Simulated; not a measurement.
Al₁₂SiH₃: geometry relaxation (part 1 of 3)

Al₁₂SiH₃ (slab, 16 atoms in the cell), computed with DFT PBE+D3(BJ), scalar-relativistic, plane waves, PAW, spin-polarised.

The structure derives from an entry of the Crystallography Open Database. The input holds or restrains some coordinates. Forces given for the steps count only the free coordinates. It belongs to a series of runs on one base structure; here: 1 SiH3 a cell, anchor, over a hollow Al-Al-Al site. Figures and captions count atoms from 1; the log counts them from 0 in places.

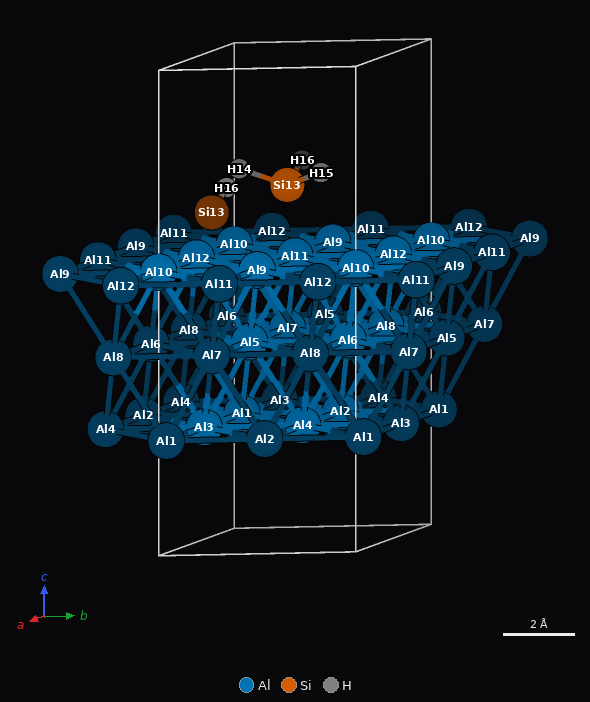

**Figure 1.** The structure as given in the input (ball-and-stick view of the cell of the calculation, with the vacuum cut short, seen slightly off an axis; neighbours outside the cell are drawn fainter; atoms are numbered from 1 in the order of the input). An atom can appear more than once, as a periodic image.

### Input file
```yaml
crystal:
  lattice:
    - [5.6324246406, 0.0, 0.0]
    - [-2.8162123203, 4.8778228237, 0.0]
    - [0.0, 0.0, 23.108465475]
  atoms:
    - { symbol: Al, position: [0.3333333333, 0.1666666667, 0.3461934765] }
    - { symbol: Al, position: [0.3333333333, 0.6666666667, 0.3461934765] }
    - { symbol: Al, position: [0.8333333333, 0.1666666667, 0.3461934765] }
    - { symbol: Al, position: [0.8333333333, 0.6666666667, 0.3461934765] }
    - { symbol: Al, position: [0.6666666667, 0.3333333333, 0.4456993365] }
    - { symbol: Al, position: [0.6666666667, 0.8333333333, 0.4456993365] }
    - { symbol: Al, position: [0.1666666667, 0.3333333333, 0.4456993365] }
    - { symbol: Al, position: [0.1666666667, 0.8333333333, 0.4456993365] }
    - { symbol: Al, position: [0.0, 0.5, 0.5452051966] }
    - { symbol: Al, position: [0.0, 0.0, 0.5452051966] }
    - { symbol: Al, position: [0.5, 0.5, 0.5452051966] }
    - { symbol: Al, position: [0.5, 0.0, 0.5452051966] }
    - { symbol: Si, position: [0.1666666667, 0.3333333333, 0.6230987288], spin: 1.0 }
    - { symbol: H, position: [0.1920592257, 0.0984181812, 0.6451516866] }
    - { symbol: H, position: [0.4015818188, 0.5936410445, 0.6451516866] }
    - { symbol: H, position: [-0.0936410445, 0.3079407743, 0.6451516866] }
basis:
  ecutwfc: 420
kpoints:
  mp_grid: { grid: [4, 4, 1] }
hamiltonian:
  xc: pbe
  dispersion: d3bj
scf:
  occupations: { method: gaussian, width: 0.1 }
output:
  forces: true
  eigenvalues: true
  populations: true
  write_density: true
  write_potential: true
  elf: true
  volumetric_format: npy
magnetization:
  spin_polarized: true
relax:
  adjacent_minimum: "off"
  f_tol: 0.04
  max_steps: 100
  constraints: [{ sites: [0, 1, 2, 3] }]
efield:
  axis: 3
  dipole_correction: true
  ramp_width: 0.04
```

Run as:
```bash
dft run input.yaml --threads 4 --pin off --max-ram 10240MiB --backend cpu --events-out ev --progress --plain --runs-dir out
```

### Output
```
Engine: dft, x86_64-unknown-linux-gnu
Pseudopotentials: kind: paw
Pseudopotential: Al, paw, valence charge 3, recommended cutoff 420 eV (normal), Al.paw
Pseudopotential: Si, paw, valence charge 4, recommended cutoff 420 eV (normal), Si.paw
Pseudopotential: H, paw, valence charge 1, recommended cutoff 420 eV (normal), H.paw
Functional definition: PBE
  parameter kappa = 0.804
  parameter beta = 0.06672455060314922
  exchange = pbe_x(kappa = kappa, mu = beta*pi^2/3)
  correlation = pbe_c(beta = beta)
Crystal: 16 atoms, lattice volume = 634.881 Å³
Basis set: ecut = 420 eV, 12401 PW (Γ), exchange–correlation on 80×80×320 points (8 copies of the dense FFT grid, shifted against one another)
Bands: 38, of which v1, the nominal top of the filled ones, is band 22 counted from 1 (21 counted from 0)
Symmetry: 3 space group operations
k-points: 4 of 16 (time reversal used)
Non-local potential: Al, projectors of the file, l = 0: 2, l = 1: 2, l = 2: 1
Non-local potential: Si, projectors of the file, l = 0: 2, l = 1: 2, l = 2: 2
Non-local potential: H, projectors of the file, l = 0: 2, l = 1: 1
PAW form: soft (Blöchl's): semilocal exchange-correlation on the pseudo side does not see the compensation charge
PAW one-centre angular grid: Al, 110 points (default); XC on 64 Gauss nodes
PAW one-centre angular grid: Si, 110 points (default); XC on 64 Gauss nodes
PAW one-centre angular grid: H, 110 points (default); XC on 64 Gauss nodes
Initial density: superposition of atomic densities (neutral atoms: chi_scale 0, normalization atom)
Starting moments: Σ|m| = 1 μB on 1 of 16 sites
Initial wavefunctions: pseudopotential atomic-orbital guess
Functional: x = pbe(κ = 0.804, μ = 0.2195149727645171), c = pbe(β = 0.06672455060314922)
SCF iter   1: F=—  HF=-7135.289301 eV  |F-HF|=—  |Δ(HF+E_count)|=         —  Δρ=1.46e-2 (↑1.31e-2 ↓1.46e-2)  dr2=1.35e1  dr2_m=7.10e-2  M=0.189 μB ∫|m|=0.263 μB  β_m=0.30  ethr=3.10e-3  p=0.000 e·Å  D=2.41e-7 V/Å  ΔV_dip=-0.00 eV  dr2_dipole=6.31e-1  V_vac-E_F(+/−)=6.64/6.64 eV  ⟨swp⟩=10.6  Hψ=2105  notcnv=0  defer=6
efield: sawtooth ramp at fractional position 0.9757 (placed from the atoms, in the widest stretch of the axis that holds none; the zero of the levels goes with the place), width 0.0400; the density the first Hamiltonian is built on has a dipole p = 0.000 e·Å; the dipole correction subtracts the counter field D = 2.41e-7 V/Å, which shifts the + side's vacuum level by -0.00 eV against the − side's; the planar-averaged density in the ramp window peaks in size at 8.4e-7 e/Å³
preconditioner: auto → LDOS  [metal: Δε(μ)=0.022 eV  Ē_g=7.408 eV  σ=0.100 eV  W_gap=0.12  n_scr=66 (ndim 8)  ℏωp=9.7 eV  f_vac=0.509  D(μ)=7.71/eV (n_scr^D=40)]
spin=Collinear: LDOS preconditioning applied to the charge; magnetization (m = ρ↑ − ρ↓) channel mixes plain (no charge-response kernel on spin).
SCF iter   2: F=—  HF=-7133.792246 eV  |F-HF|=—  |Δ(HF+E_count)|=    1.50e0  Δρ=1.04e-2 (↑9.18e-3 ↓1.04e-2)  dr2=6.53e0  dr2_m=3.93e-2  M=0.153 μB ∫|m|=0.218 μB  β_m=0.30  ethr=3.10e-3  p=0.003 e·Å  D=9.18e-4 V/Å  ΔV_dip=-0.02 eV  dr2_dipole=4.71e-1  V_vac-E_F(+/−)=5.77/5.79 eV  ⟨swp⟩=2.8  Hψ=519  notcnv=0  defer=62  κ⁻¹=1.0e0(r=1)
preconditioner: auto → Resta (q_TF=auto, 1.742 Å⁻¹)  ε∞=2.7  [insulator: Δε(μ)=0.179 eV  Ē_g=7.337 eV  σ=0.100 eV  W_gap=0.55  n_scr=66 (ndim 8)  ℏωp=9.7 eV  f_vac=0.515  D(μ)=7.70/eV (n_scr^D=40)  ε∞_Penn≈2.7  vacuum switching on, ρ_ref=3.9e-3 e/Å³]
spin=Collinear: Resta preconditioning applied to the charge; magnetization (m = ρ↑ − ρ↓) channel mixes plain (no charge-response kernel on spin).
SCF iter   3: F=—  HF=-7132.648158 eV  |F-HF|=—  |Δ(HF+E_count)|=    1.14e0  Δρ=4.07e-3 (↑4.07e-3 ↓3.37e-3)  dr2=5.09e0  dr2_m=1.97e-2  M=0.116 μB ∫|m|=0.169 μB  β_m=0.30  ethr=3.10e-3  p=-0.128 e·Å  D=-3.65e-2 V/Å  ΔV_dip=0.84 eV  dr2_dipole=2.12e0  V_vac-E_F(+/−)=4.45/3.61 eV  ⟨swp⟩=3.2  Hψ=636  notcnv=0  defer=62  κ⁻¹=3.5e-2(r=2)
SCF iter   4: F=—  HF=-7132.476836 eV  |F-HF|=—  |Δ(HF+E_count)|=   1.71e-1  Δρ=2.79e-3 (↑2.79e-3 ↓2.75e-3)  dr2=1.37e-1  dr2_m=1.09e-2  M=0.099 μB ∫|m|=0.139 μB  β_m=0.30  ethr=3.10e-3  p=-0.024 e·Å  D=-6.77e-3 V/Å  ΔV_dip=0.16 eV  dr2_dipole=7.99e-6  V_vac-E_F(+/−)=4.17/4.02 eV  ⟨swp⟩=3.0  Hψ=372  notcnv=0  defer=60  κ⁻¹=3.3e-4(r=3)
SCF iter   5: F=—  HF=-7132.543990 eV  |F-HF|=—  |Δ(HF+E_count)|=   6.72e-2  Δρ=1.53e-3 (↑1.23e-3 ↓1.53e-3)  dr2=8.04e-2  dr2_m=6.16e-3  M=0.078 μB ∫|m|=0.111 μB  β_m=0.30  ethr=3.19e-4  p=-0.015 e·Å  D=-4.39e-3 V/Å  ΔV_dip=0.10 eV  dr2_dipole=2.32e-3  V_vac-E_F(+/−)=4.25/4.15 eV  ⟨swp⟩=3.1  Hψ=544  notcnv=0  defer=70  κ⁻¹=1.1e-4(r=4)
SCF iter   6: F=—  HF=-7132.536920 eV  |F-HF|=—  |Δ(HF+E_count)|=   7.07e-3  Δρ=8.86e-4 (↑8.16e-4 ↓8.86e-4)  dr2=4.83e-3  dr2_m=3.45e-3  M=0.065 μB ∫|m|=0.092 μB  β_m=0.30  ethr=1.87e-4  p=-0.014 e·Å  D=-4.04e-3 V/Å  ΔV_dip=0.09 eV  dr2_dipole=2.20e-5  V_vac-E_F(+/−)=4.04/3.95 eV  ⟨swp⟩=2.6  Hψ=425  notcnv=0  defer=70  κ⁻¹=5.2e-5(r=5)
SCF iter   7: F=—  HF=-7132.541213 eV  |F-HF|=—  |Δ(HF+E_count)|=   4.29e-3  Δρ=6.21e-4 (↑5.67e-4 ↓6.21e-4)  dr2=2.64e-3  dr2_m=2.00e-3  M=0.054 μB ∫|m|=0.076 μB  β_m=0.30  ethr=1.12e-5  p=-0.012 e·Å  D=-3.38e-3 V/Å  ΔV_dip=0.08 eV  dr2_dipole=5.40e-4  V_vac-E_F(+/−)=3.99/3.92 eV  ⟨swp⟩=2.8  Hψ=512  notcnv=0  defer=70  κ⁻¹=3.2e-6(r=6)
SCF iter   8: F=—  HF=-7132.542814 eV  |F-HF|=—  |Δ(HF+E_count)|=   1.60e-3  Δρ=4.60e-4 (↑4.39e-4 ↓4.60e-4)  dr2=7.58e-4  dr2_m=1.16e-3  M=0.045 μB ∫|m|=0.063 μB  β_m=0.43  ethr=6.15e-6  p=-0.014 e·Å  D=-3.89e-3 V/Å  ΔV_dip=0.09 eV  dr2_dipole=1.36e-4  V_vac-E_F(+/−)=3.98/3.89 eV  ⟨swp⟩=1.6  Hψ=327  notcnv=0  defer=70
Mixer restart at iter 8: flushing history
spin-set hold released at iteration 8 (site moments contracting): the magnetisation degrees of freedom join the quasi-Newton model from the next iteration; the mixer history was flushed
SCF iter   9: F=—  HF=-7132.544314 eV  |F-HF|=—  |Δ(HF+E_count)|=   1.50e-3  Δρ=3.07e-4 (↑3.07e-4 ↓3.02e-4)  dr2=1.88e-3  dr2_m=5.18e-4  M=0.034 μB ∫|m|=0.047 μB  β_m=0.43  ethr=1.76e-6  p=-0.017 e·Å  D=-4.92e-3 V/Å  ΔV_dip=0.11 eV  dr2_dipole=6.03e-4  V_vac-E_F(+/−)=3.99/3.87 eV  ⟨swp⟩=2.0  Hψ=415  notcnv=0  defer=70  κ⁻¹=1.0e0(r=1)
density mixer auto → broyden: gapped, with many states about μ (density of states about μ 0.87 of a free-electron gas's, 66 screened modes)
SCF iter  10: F=—  HF=-7132.544587 eV  |F-HF|=—  |Δ(HF+E_count)|=   2.73e-4  Δρ=2.74e-4 (↑2.46e-4 ↓2.74e-4)  dr2=7.73e-4  dr2_m=3.83e-4  M=0.031 μB ∫|m|=0.043 μB  β_m=0.49  ethr=1.76e-6  p=-0.014 e·Å  D=-4.12e-3 V/Å  ΔV_dip=0.10 eV  dr2_dipole=3.47e-4  V_vac-E_F(+/−)=3.97/3.88 eV  ⟨swp⟩=1.8  Hψ=248  notcnv=0  defer=70  κ⁻¹=3.1e-2(r=2)
SCF iter  11: F=—  HF=-7132.545357 eV  |F-HF|=—  |Δ(HF+E_count)|=   7.70e-4  Δρ=1.05e-4 (↑1.04e-4 ↓1.05e-4)  dr2=4.57e-5  dr2_m=6.00e-5  M=0.018 μB ∫|m|=0.023 μB  β_m=1.20  ethr=1.76e-6  p=-0.017 e·Å  D=-4.78e-3 V/Å  ΔV_dip=0.11 eV  dr2_dipole=6.45e-7  V_vac-E_F(+/−)=3.98/3.87 eV  ⟨swp⟩=2.0  Hψ=394  notcnv=0  defer=70  κ⁻¹=9.9e-3(r=3)
SCF iter  12: F=—  HF=-7132.545524 eV  |F-HF|=—  |Δ(HF+E_count)|=   1.67e-4  Δρ=1.69e-5 (↑1.60e-5 ↓1.69e-5)  dr2=1.11e-5  dr2_m=4.65e-7  M=0.005 μB ∫|m|=0.005 μB  β_m=0.47  ethr=9.30e-8  p=-0.017 e·Å  D=-4.93e-3 V/Å  ΔV_dip=0.11 eV  dr2_dipole=4.73e-12  V_vac-E_F(+/−)=3.97/3.86 eV  ⟨swp⟩=37.1  Hψ=4615  notcnv=0  κ⁻¹=8.2e-4(r=4)
SCF iter  13: F=—  HF=-7132.545525 eV  |F-HF|=—  |Δ(HF+E_count)|=   6.76e-7  Δρ=1.44e-5 (↑1.36e-5 ↓1.44e-5)  dr2=4.35e-6  dr2_m=7.18e-7  M=0.001 μB ∫|m|=0.003 μB  β_m=0.43  ethr=2.59e-8  p=-0.017 e·Å  D=-4.97e-3 V/Å  ΔV_dip=0.11 eV  dr2_dipole=1.45e-8  V_vac-E_F(+/−)=3.97/3.86 eV  ⟨swp⟩=19.1  Hψ=2697  notcnv=0  κ⁻¹=3.9e-5(r=5)
SCF iter  14: F=—  HF=-7132.545528 eV  |F-HF|=—  |Δ(HF+E_count)|=   3.73e-6  Δρ=4.19e-6 (↑4.19e-6 ↓3.52e-6)  dr2=1.62e-7  dr2_m=7.62e-8  M=-0.001 μB ∫|m|=0.001 μB  β_m=0.50  ethr=1.01e-8  p=-0.018 e·Å  D=-5.05e-3 V/Å  ΔV_dip=0.12 eV  dr2_dipole=2.54e-8  V_vac-E_F(+/−)=3.97/3.85 eV  ⟨swp⟩=18.0  Hψ=2654  notcnv=0  κ⁻¹=1.4e-6(r=6)
SCF iter  15: F=-7132.545528 eV  HF=-7132.545528 eV  |F-HF|=1.32e-9  |Δ(HF+E_count)|=   2.20e-7  Δρ=1.44e-6 (↑1.42e-6 ↓1.44e-6)  dr2=3.20e-8  dr2_m=9.63e-9  M=-0.000 μB ∫|m|=0.000 μB  ethr=3.76e-10  p=-0.018 e·Å  D=-5.08e-3 V/Å  ΔV_dip=0.12 eV  dr2_dipole=3.33e-10  V_vac-E_F(+/−)=3.97/3.85 eV  ⟨swp⟩=13.2  Hψ=2136  notcnv=0
WARN: the starting moments were not kept: the SCF closed with an absolute magnetisation of 4.5e-4 μB, where they sum to 1 μB in size (1 site). That is at most 0.1 of that sum. Measured as dr2_m measures the in/out step, that magnetisation stands 4.2e-9 eV from none, at or under the dr2_threshold of 4.0e-5 eV: it is no larger than a step whose dr2_m would equal this threshold. The system may hold no moment; this SCF shows only that its start led to no more than that. To try another start: raise the starting moments (crystal.atoms[].spin, magnetization.per_species, magnetization.initial_magnetization, or on a non-collinear deck that types none of these the spinor_matrix: blocks that start its atoms; where the total moment is fixed, keep their sum and leave initial_magnetization as it is; typed ones take the place of any that the run laid by itself, positive ones on a crystal's lanthanoids without a Hubbard term where scf.initial_density.shell_occupations: [] is typed) or, if the notice of its spin-set hold's release reads "site moments contracting" or "site moments show no strong build", lengthen the hold (scf.mixing.spin_hold: { on: { confirm: 4 } }). Each may lead to a state that holds a moment. A second SCF, from the converged charge density, with the starting moments and any scf.initial_density.shell_occupations laid on it anew, would have followed, and was not run: the deck does not ask for one (magnetization.retry_lost_moments is false, the default). To let it run, set magnetization.retry_lost_moments: true and run the deck again, where that key's refused combinations let it; where memory then withholds it, that run's warning says so.
SCF 1 converged in 15 iterations: F = -7132.545528 eV  dr2 = 3.20e-8
  greatest PAW one-centre occupation: 0.639 electrons in one spin orbital (limit 2), on the Si atom at site 12 (counted from 0), in its partial waves of l = 0
relax step   1: F+E_penalty+E_count = -7132.54552849 eV  Δ(F+E_penalty+E_count) = +0.000e0 eV  max|allowed force component| = 2.193e0 eV/Å  Δτ_max = 0.0000 Å  (15 SCF iters, dr2 threshold 4.00e-5 eV, accepted)
Initial density: handed on by an earlier stage of this run
Starting moments: Σ|m| = 1 μB on 1 of 16 sites; this step starts from the density that it was given
Initial wavefunctions: those handed on with the density
iter 1 solved again at ethr=1.19e-3 eV; its pass at ethr=3.10e-3 eV (dr2=5.13e-1 eV) is discarded
SCF iter   1: F=—  HF=-7133.333752 eV  |F-HF|=—  |Δ(HF+E_count)|=         —  Δρ=4.08e-3 (↑3.87e-3 ↓4.08e-3)  dr2=5.18e-1  dr2_m=7.36e-4  M=-0.012 μB ∫|m|=0.028 μB  β_m=0.30  ethr=1.19e-3  p=-0.018 e·Å  D=-5.08e-3 V/Å  ΔV_dip=0.12 eV  dr2_dipole=4.88e-4  V_vac-E_F(+/−)=3.97/3.85 eV  ⟨swp⟩=1.0  Hψ=1344  notcnv=0  defer=70
efield: sawtooth ramp at fractional position 0.9757 (handed on by an earlier solve), width 0.0400; the density the first Hamiltonian is built on has a dipole p = -0.018 e·Å; the dipole correction subtracts the counter field D = -5.08e-3 V/Å, which shifts the + side's vacuum level by +0.12 eV against the − side's; the planar-averaged density in the ramp window peaks in size at 6.6e-7 e/Å³
preconditioner: auto → LDOS  [metal: Δε(μ)=0.094 eV  Ē_g=7.077 eV  σ=0.100 eV  W_gap=0.43  n_scr=66 (ndim 8)  ℏωp=9.7 eV  f_vac=0.529  D(μ)=6.20/eV (n_scr^D=26)]
spin=Collinear: LDOS preconditioning applied to the charge; magnetization (m = ρ↑ − ρ↓) channel mixes plain (no charge-response kernel on spin).
SCF iter   2: F=—  HF=-7133.252743 eV  |F-HF|=—  |Δ(HF+E_count)|=   8.10e-2  Δρ=2.76e-3 (↑2.61e-3 ↓2.76e-3)  dr2=2.24e-1  dr2_m=4.01e-4  M=-0.010 μB ∫|m|=0.023 μB  β_m=0.56  ethr=1.19e-3  p=-0.038 e·Å  D=-1.08e-2 V/Å  ΔV_dip=0.25 eV  dr2_dipole=3.39e-4  V_vac-E_F(+/−)=4.11/3.86 eV  ⟨swp⟩=1.6  Hψ=277  notcnv=0  defer=70
density mixer auto → msr1: a metal under ldos (density of states about μ 0.82 of a free-electron gas's, 66 screened modes)
SCF iter   3: F=—  HF=-7133.214413 eV  |F-HF|=—  |Δ(HF+E_count)|=   3.83e-2  Δρ=4.26e-4 (↑4.26e-4 ↓3.71e-4)  dr2=6.57e-3  dr2_m=2.70e-5  M=-0.005 μB ∫|m|=0.009 μB  β_m=0.76  ethr=5.22e-4  p=-0.070 e·Å  D=-1.98e-2 V/Å  ΔV_dip=0.46 eV  dr2_dipole=1.07e-4  V_vac-E_F(+/−)=4.33/3.87 eV  ⟨swp⟩=2.1  Hψ=449  notcnv=0  defer=70
SCF iter   4: F=—  HF=-7133.214218 eV  |F-HF|=—  |Δ(HF+E_count)|=   1.95e-4  Δρ=2.02e-4 (↑1.81e-4 ↓2.02e-4)  dr2=2.24e-3  dr2_m=3.00e-6  M=-0.003 μB ∫|m|=0.004 μB  β_m=0.70  ethr=1.53e-5  p=-0.057 e·Å  D=-1.63e-2 V/Å  ΔV_dip=0.38 eV  dr2_dipole=1.04e-7  V_vac-E_F(+/−)=4.26/3.88 eV  ⟨swp⟩=2.0  Hψ=497  notcnv=0  defer=70
SCF iter   5: F=—  HF=-7133.213825 eV  |F-HF|=—  |Δ(HF+E_count)|=   3.94e-4  Δρ=5.57e-5 (↑4.88e-5 ↓5.57e-5)  dr2=2.29e-4  dr2_m=3.00e-7  M=-0.002 μB ∫|m|=0.002 μB  β_m=0.80  ethr=5.21e-6  p=-0.060 e·Å  D=-1.71e-2 V/Å  ΔV_dip=0.39 eV  dr2_dipole=5.69e-6  V_vac-E_F(+/−)=4.27/3.88 eV  ⟨swp⟩=2.5  Hψ=402  notcnv=0  defer=70
SCF iter   6: F=-7133.213783 eV  HF=-7133.213800 eV  |F-HF|=1.74e-5  |Δ(HF+E_count)|=   2.42e-5  Δρ=1.30e-5 (↑1.28e-5 ↓1.30e-5)  dr2=2.15e-5  dr2_m=3.49e-8  M=-0.001 μB ∫|m|=0.001 μB  ethr=2.33e-7  p=-0.061 e·Å  D=-1.75e-2 V/Å  ΔV_dip=0.40 eV  dr2_dipole=2.45e-6  V_vac-E_F(+/−)=4.28/3.88 eV  ⟨swp⟩=28.4  Hψ=3784  notcnv=0
the starting moments were not kept: the SCF closed with an absolute magnetisation of 1.0e-3 μB, where they sum to 1 μB in size (1 site). That is at most 0.1 of that sum. Measured as dr2_m measures the in/out step, that magnetisation stands 2.1e-8 eV from none, at or under the dr2_threshold of 1.0e-4 eV: it is no larger than a step whose dr2_m would equal this threshold.
SCF 2 converged in 6 iterations: F = -7133.213783 eV  dr2 = 2.15e-5
  greatest PAW one-centre occupation: 0.627 electrons in one spin orbital (limit 2), on the Si atom at site 12 (counted from 0), in its partial waves of l = 0
relax step   2: F+E_penalty+E_count = -7133.21378305 eV  Δ(F+E_penalty+E_count) = -6.683e-1 eV  max|allowed force component| = 1.375e0 eV/Å  Δτ_max = 0.1948 Å  (6 SCF iters, dr2 threshold 1.00e-4 eV, accepted)
[... from here on the SCF iterations and repeated set-up lines of each step are left out, up to the last step ...]
SCF 3 converged in 7 iterations: F = -7133.453276 eV  dr2 = 8.35e-7
relax step   3: F+E_penalty+E_count = -7133.45327572 eV  Δ(F+E_penalty+E_count) = -2.395e-1 eV  max|allowed force component| = 5.519e-1 eV/Å  Δτ_max = 0.1909 Å  (7 SCF iters, dr2 threshold 1.00e-4 eV, accepted)
SCF 4 converged in 10 iterations: F = -7133.520534 eV  dr2 = 1.90e-6
```

The PBE+D3(BJ) relaxation behind this (16 atoms in its input) took 1.9 min of wall time on 4 threads of Intel Xeon Platinum 8488C (Sapphire Rapids), with a peak memory of 1.1 GiB. The host was shared with other jobs. The program was a development build.
